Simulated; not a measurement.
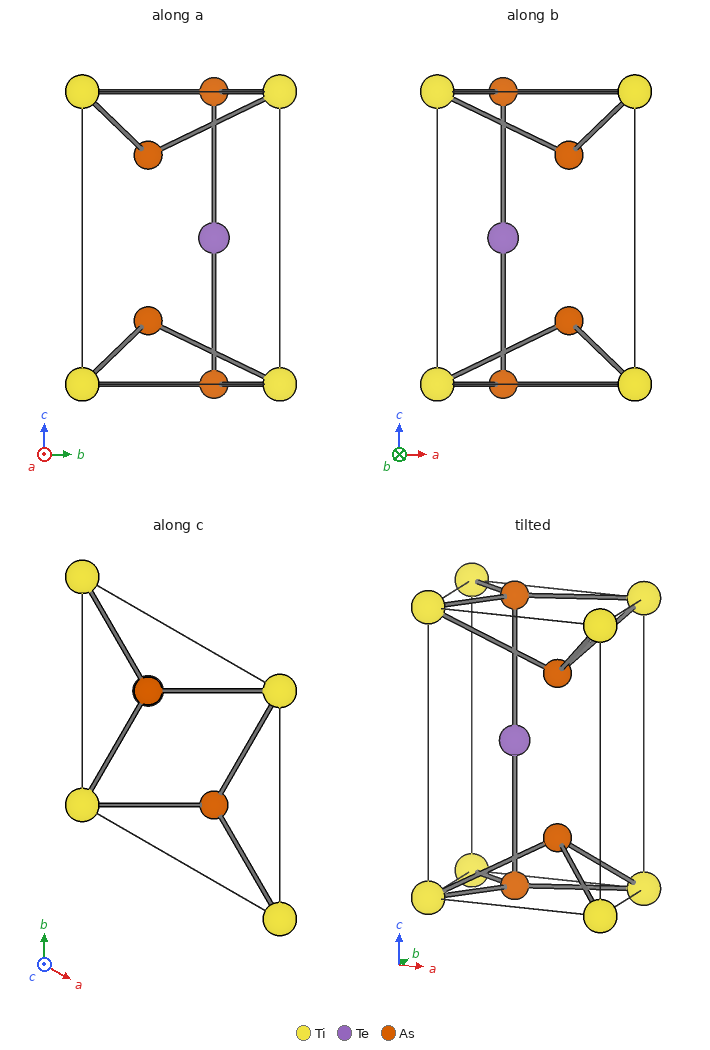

The image is a ball-and-stick drawing of a crystal, viewed along the a axis, along the b axis, along the c axis and slightly off an axis. The frame is the conventional unit cell; atoms at its boundary are shown with their periodic copies.

Lattice parameters: a = 4.6348 Å, b = 4.6348 Å, c = 5.9474 Å, α = 90.000°, β = 90.000°, γ = 120.000°.

Write the structure as a CIF with its space group and independent sites, with free fractional coordinates to two decimals.

Answer.
```cif
data_structure
_symmetry_space_group_name_H-M 'P -6 m 2'
_symmetry_Int_Tables_number 187
_cell_length_a 4.6348
_cell_length_b 4.6348
_cell_length_c 5.9474
_cell_angle_alpha 90.000
_cell_angle_beta 90.000
_cell_angle_gamma 120.000
_cell_volume 110.64
loop_
_atom_site_label
_atom_site_type_symbol
_atom_site_symmetry_multiplicity
_atom_site_Wyckoff_symbol
_atom_site_fract_x
_atom_site_fract_y
_atom_site_fract_z
_atom_site_occupancy
Ti1 Ti 1 a 0.00 0.00 0.00 1
Te1 Te 1 d 0.3333 0.6667 0.50 1
As1 As 2 i 0.6667 0.3333 0.22 1
As2 As 1 c 0.3333 0.6667 0.00 1
```

The starting point was a structure type filled with these elements by a generator (whether the compound takes this form wasn't checked). Earlier steps of the study, as a rule a relaxation of our own, may have changed the cell and positions, so they can lie some per cent off the listed ones. The program was used for an electronic-structure calculation on it.

Time and hardware: a run of the PBE single point behind this (5 atoms in its input) took 49 s of wall time on one thread of Arm Neoverse V1, with a peak memory of 0.44 GiB. Launch command: `dft run input.yaml --threads 1 --pin off --max-ram 2560MiB --backend cpu --events-out ev --progress --plain --runs-dir out`. The host was shared, so the time is rough. The program was a development build.
